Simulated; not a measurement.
# TiCo: single-point calculation

System: TiCo (4 atoms in the cell).
Method: DFT, PBE, PAW with the program's default frozen-core files, scalar-relativistic, no spin polarisation.

The structure derives from a Materials Project entry. It belongs to a series of runs on one base structure; here: no spin polarisation, PAW files. Figures and captions count atoms from 1; the log counts them from 0 in places.

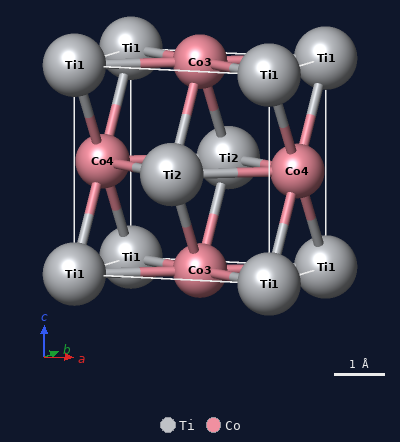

Figure 1. The input geometry (ball-and-stick view of the cell of the calculation, seen slightly off an axis; atoms are numbered from 1 in the order of the input).

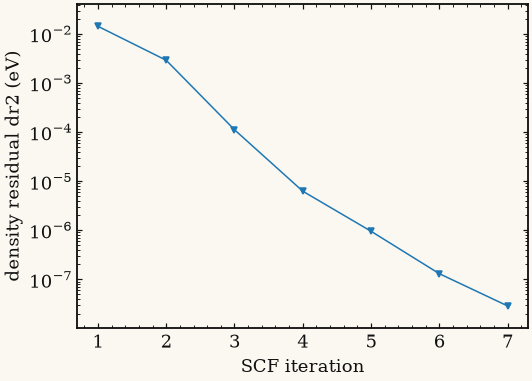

Figure 2. Convergence of the self-consistent field: density residual dr2 against the SCF iteration. The residual falls at every step.

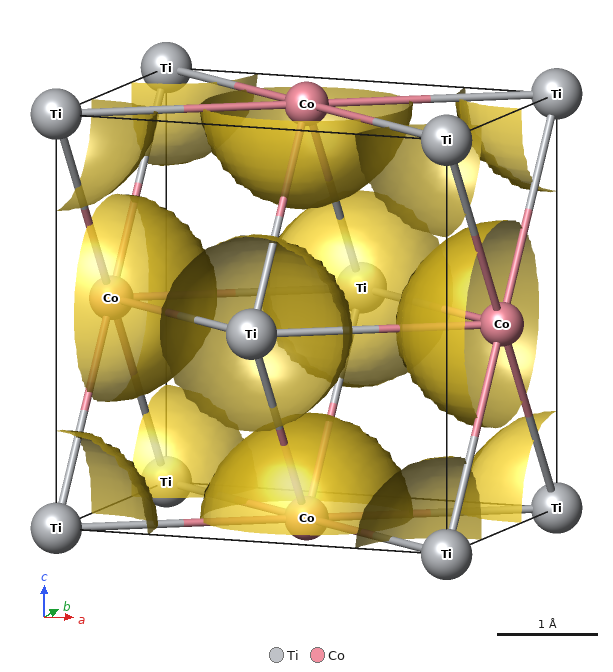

Figure 3. Isosurface of the valence pseudo-density at 0.4 e/Å³ (yellow), seen at an oblique angle. Sticks mark near contacts. The outline is the calculation cell. At this value the density breaks into separate islands; it holds about 85 % of the electrons treated as valence (semicore included). It is pinched off along the Ti–Co (2.59 Å) contacts. On the grid the lowest density along these lines, outside the cores, is 0.28 e/Å³ (Ti–Co, 2.59 Å). The fields are those of the smooth PAW valence density.

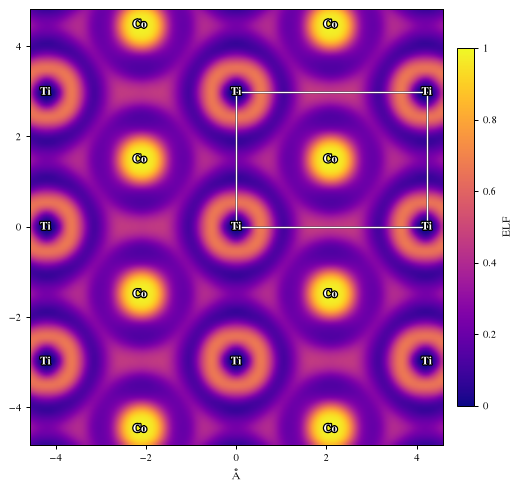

Figure 4. Electron localisation function on the (001) plane of the calculation cell. The section cuts through Ti and Co sites. Ti–Co (2.59 Å): the ELF is about 0.25 at the midpoint (no shared electron pair). The strong features right at Ti and Co lie inside the PAW spheres (semicore, d or f shells) and say nothing about bonding.

The input and output of the run follow.

The input:
```yaml
crystal:
  lattice:
    - [0.0, 2.98611099, 2.98611099]
    - [2.98611099, 0.0, 0.0]
    - [0.0, 2.98611099, -2.98611099]
  atoms:
    - { symbol: Ti, position: [0.0, 0.0, 0.0] }
    - { symbol: Ti, position: [0.5, 0.0, 0.5] }
    - { symbol: Co, position: [0.5, 0.5, 0.0] }
    - { symbol: Co, position: [0.0, 0.5, 0.5] }
kpoints:
  mp_grid: { grid: [8, 12, 8] }
scf:
  occupations: { method: fermi_dirac, width: 0.03 }
  lower_state_search: "off"
hamiltonian:
  xc: pbe
  pseudopotentials: { kind: paw }
output:
  forces: true
  stress: true
  eigenvalues: true
  write_density: true
  write_potential: true
  elf: true
  volumetric_format: npy
```

Launched with:
```bash
dft run input.yaml --threads 2 --pin off --max-ram 6144MiB --backend cpu --events-out ev --progress --plain --runs-dir out
```

What the program printed:
```
Engine: dft, x86_64-unknown-linux-gnu
Pseudopotentials: kind: paw
Pseudopotential: Ti, paw, valence charge 12, recommended cutoff 420 eV (normal), Ti.paw
Pseudopotential: Co, paw, valence charge 17, recommended cutoff 420 eV (normal), Co.paw
Functional definition: PBE
  parameter kappa = 0.804
  parameter beta = 0.06672455060314922
  exchange = pbe_x(kappa = kappa, mu = beta*pi^2/3)
  correlation = pbe_c(beta = beta)
Crystal: 4 atoms, lattice volume = 53.253 Å³
Basis set: ecut = 420 eV, 1021 PW (Γ), exchange–correlation on 60×40×60 points (8 copies of the dense FFT grid, shifted against one another)
Bands: 35, of which v1, the nominal top of the filled ones, is band 29 counted from 1 (28 counted from 0)
Symmetry: 32 space group operations
Space group: Pm-3m (ITA 221), of the structure as read, at distance tolerance 3.8e-5 Å
k-points: 105 of 768
Non-local potential: Ti, projectors of the file, l = 0: 3, l = 1: 2, l = 2: 3, l = 3: 1
Non-local potential: Co, projectors of the file, l = 0: 3, l = 1: 2, l = 2: 3, l = 3: 1
PAW form: soft (Blöchl's): semilocal exchange-correlation on the pseudo side does not see the compensation charge
PAW one-centre angular grid: Ti, 590 points (default); XC on 64 Gauss nodes
PAW one-centre angular grid: Co, 590 points (default); XC on 64 Gauss nodes
Initial density: superposition of atomic densities (neutral atoms: chi_scale 0, normalization atom), corrected by the library's trained network
Initial wavefunctions: pseudopotential atomic-orbital guess
Functional: x = pbe(κ = 0.804, μ = 0.2195149727645171), c = pbe(β = 0.06672455060314922)
SCF iter   1: F=—  HF=-15253.152344 eV  |F-HF|=—  |Δ(HF+E_count)|=         —  Δρ=6.10e-3  dr2=1.44e-2  ethr=1.77e-3  ⟨swp⟩=3.4  Hψ=11199  notcnv=0
preconditioner: auto → Kerker (q_TF=auto, 2.767 Å⁻¹)  [metal: Δε(μ)=0.012 eV  Ē_g=3.326 eV  σ=0.030 eV  W_gap=0.10  n_scr=18 (ndim 8)  ℏωp=25.9 eV  f_vac=0.000  D(μ)=6.56/eV (n_scr^D=104)]
SCF iter   2: F=—  HF=-15253.152591 eV  |F-HF|=—  |Δ(HF+E_count)|=   2.48e-4  Δρ=2.62e-3  dr2=2.92e-3  ethr=2.49e-5  ⟨swp⟩=2.1  Hψ=5674  notcnv=0  defer=1
SCF iter   3: F=—  HF=-15253.152464 eV  |F-HF|=—  |Δ(HF+E_count)|=   1.27e-4  Δρ=4.90e-4  dr2=1.12e-4  ethr=5.03e-6  ⟨swp⟩=1.5  Hψ=3806  notcnv=0  defer=1
SCF iter   4: F=—  HF=-15253.152457 eV  |F-HF|=—  |Δ(HF+E_count)|=   7.31e-6  Δρ=1.52e-4  dr2=6.25e-6  ethr=1.93e-7  ⟨swp⟩=2.3  Hψ=5116  notcnv=0  defer=1
SCF iter   5: F=—  HF=-15253.152361 eV  |F-HF|=—  |Δ(HF+E_count)|=   9.60e-5  Δρ=4.91e-5  dr2=9.53e-7  ethr=1.08e-8  ⟨swp⟩=2.2  Hψ=5186  notcnv=0  defer=1
SCF iter   6: F=—  HF=-15253.152361 eV  |F-HF|=—  |Δ(HF+E_count)|=   1.09e-7  Δρ=1.50e-5  dr2=1.30e-7  ethr=1.64e-9  ⟨swp⟩=1.3  Hψ=4072  notcnv=0  defer=1
SCF iter   7: F=-15253.152361 eV  HF=-15253.152361 eV  |F-HF|=3.16e-8  |Δ(HF+E_count)|=   1.78e-8  Δρ=9.94e-6  dr2=2.86e-8  ethr=1.72e-10  ⟨swp⟩=7.2  Hψ=21498  notcnv=0
SCF 1 converged in 7 iterations: F = -15253.152361 eV  dr2 = 2.86e-8
  greatest PAW one-centre occupation: 1.000 electrons in one spin orbital (limit 2), on the Co atom at site 3 (counted from 0), in its partial waves of l = 0
SCF converged after 7 iterations
Free energy (F): -15253.152361 eV
Harris-Foulkes:  -15253.152361 eV  (|F-HF|=3.16e-8)
Internal energy: -15253.132224 eV  (E = F + TS)
E sigma→0 (E₀):  -15253.142292 eV
Entropy (-TS):   -0.020137 eV (-5.034 meV/atom)
Fermi energy:    16.628948 eV
--- Per-component energies (eV) ---
  E_band       = -805.821030
  E_kinetic    = 1459.287616
  E_local      = -7772.831129  (includes V_loc(G=0)·N_el)
  E_nonlocal   = 920.784510
  E_hartree    = 3283.294144
  E_xc         = -515.235183
  E_vxc        = -657.310098  (∫ρ·V_xc dr)
  E_paw        = -5126.333657  (= ΣΔE_a)
  E_vpaw       = -1322.323979  (= ΣTr[D̂ρ^β])
  E_aug_tail   = 0.000355  (compensation charges beyond the density's cutoff)
  E_ewald      = -7502.098879
  E_smearing   = -0.020137  (= −TS)
  E_closure    = -0.000000  (closes the sum)
  Σ components = -15253.152361   (vs F -15253.152361, Δ=0.00e0)
--- Forces (eV/Å), atoms counted from 1 ---
  atom   1  Ti     0.00000000     0.00000000     0.00000000
  atom   2  Ti     0.00000000     0.00000000    -0.00000000
  atom   3  Co    -0.00000000    -0.00000000     0.00000000
  atom   4  Co     0.00000000    -0.00000000    -0.00000000
  max |Σ_I F_I| component: 1.70e-29 eV/Å
--- Stress (GPa, compression-positive) ---
       -3.314273      -0.000000      -0.000000
       -0.000000      -2.041771       0.000000
        0.000000      -0.000000      -2.041771
  P = ⅓ Tr σ = -2.4659 GPa (-24.659 kbar)
--- Band table (eV; the first three rows and the last of 105) ---
  k-point 0: bands = ["-78.3435", "-78.3407", "-41.6426", "-41.6426", "-41.6318", "-41.6277", "-41.6209", "-41.6209", "-40.5409", "-40.4798", "-16.8994", "-16.8994", "-16.6478", "-16.6471", "-16.6471", "-16.5982", "8.9344", "12.2550", "12.8711", "12.8771", "12.8891", "14.2338", "14.2338", "15.1823", "15.1823", "15.1884", "16.0605", "16.4847", "17.2289", "17.2289", "17.4082", "17.4121", "17.8510", "19.1950", "19.1950"]
  k-point 1: bands = ["-78.3434", "-78.3408", "-41.6431", "-41.6418", "-41.6316", "-41.6278", "-41.6231", "-41.6217", "-40.5370", "-40.4807", "-16.8920", "-16.8899", "-16.6590", "-16.6568", "-16.6462", "-16.6004", "9.0892", "12.2978", "12.9258", "12.9399", "12.9485", "14.2696", "14.3226", "15.1466", "15.1760", "15.2330", "15.7549", "16.1918", "17.0731", "17.3562", "17.3591", "17.4162", "17.8305", "19.0627", "19.1049"]
  k-point 2: bands = ["-78.3431", "-78.3411", "-41.6439", "-41.6394", "-41.6311", "-41.6288", "-41.6282", "-41.6241", "-40.5266", "-40.4836", "-16.8700", "-16.8630", "-16.6919", "-16.6846", "-16.6414", "-16.6063", "9.5392", "12.2723", "13.0682", "13.1223", "13.1606", "14.3718", "14.5736", "15.0446", "15.1275", "15.1587", "15.3511", "15.4998", "16.9511", "17.2471", "17.4302", "17.4847", "17.6481", "18.5382", "18.5960"]
  k-point 104: bands = ["-78.3407", "-78.3407", "-41.6535", "-41.6535", "-41.6426", "-41.6426", "-41.6168", "-41.6168", "-40.4798", "-40.4798", "-16.9000", "-16.9000", "-16.8994", "-16.8994", "-16.5975", "-16.5975", "12.2632", "12.2632", "12.8824", "12.8824", "14.2329", "14.2329", "14.2392", "14.2392", "16.0529", "16.0529", "16.4890", "16.4890", "17.2216", "17.2216", "17.2316", "17.2316", "17.8481", "17.8481", "19.1945"]
```

File rho_z.tsv:
```
# z_ang	rho[e/angstrom^3]
# format = dft-planar-average/11
# lattice	0.000000000	2.986110990	2.986110990
# lattice	2.986110990	0.000000000	0.000000000
# lattice	0.000000000	2.986110990	-2.986110990
# sites	4
# site	22	0.000000000	0.000000000	0.000000000
# site	22	0.000000000	2.986110990	0.000000000
# site	27	1.493055495	1.493055495	1.493055495
# site	27	1.493055495	1.493055495	-1.493055495
0.000000	2.695198e0
0.140767	2.389391e0
0.281533	1.721343e0
0.422300	1.087303e0
0.563066	6.530283e-1
0.703833	4.095233e-1
0.844600	2.989045e-1
0.985366	2.613908e-1
1.126133	2.613908e-1
1.266900	2.989045e-1
1.407666	4.095233e-1
1.548433	6.530283e-1
1.689199	1.087303e0
1.829966	1.721343e0
1.970733	2.389391e0
2.111499	2.695198e0
2.252266	2.389391e0
2.393033	1.721343e0
2.533799	1.087303e0
2.674566	6.530283e-1
2.815332	4.095233e-1
2.956099	2.989045e-1
3.096866	2.613908e-1
3.237632	2.613908e-1
3.378399	2.989045e-1
3.519166	4.095233e-1
3.659932	6.530283e-1
3.800699	1.087303e0
3.941465	1.721343e0
4.082232	2.389391e0
```

Summary:

```csv
quantity,value
outcome,converged
space group (tolerance 0.01 Å),Pm-3m (221)
electrons treated,58
free energy,−15253.1524 eV
Fermi energy,16.629 eV
pressure,−2.47 GPa
largest force (length of the vector),under 0.001 eV/Å
hardware,"2 threads of Intel Xeon (Granite Rapids), 64 GiB of memory available, shared host"
wall time,3.1 s (CPU time 6 s)
peak memory,0.5 GiB
```

Remarks:

The run has no spin polarisation, so a magnetic state may lie lower.
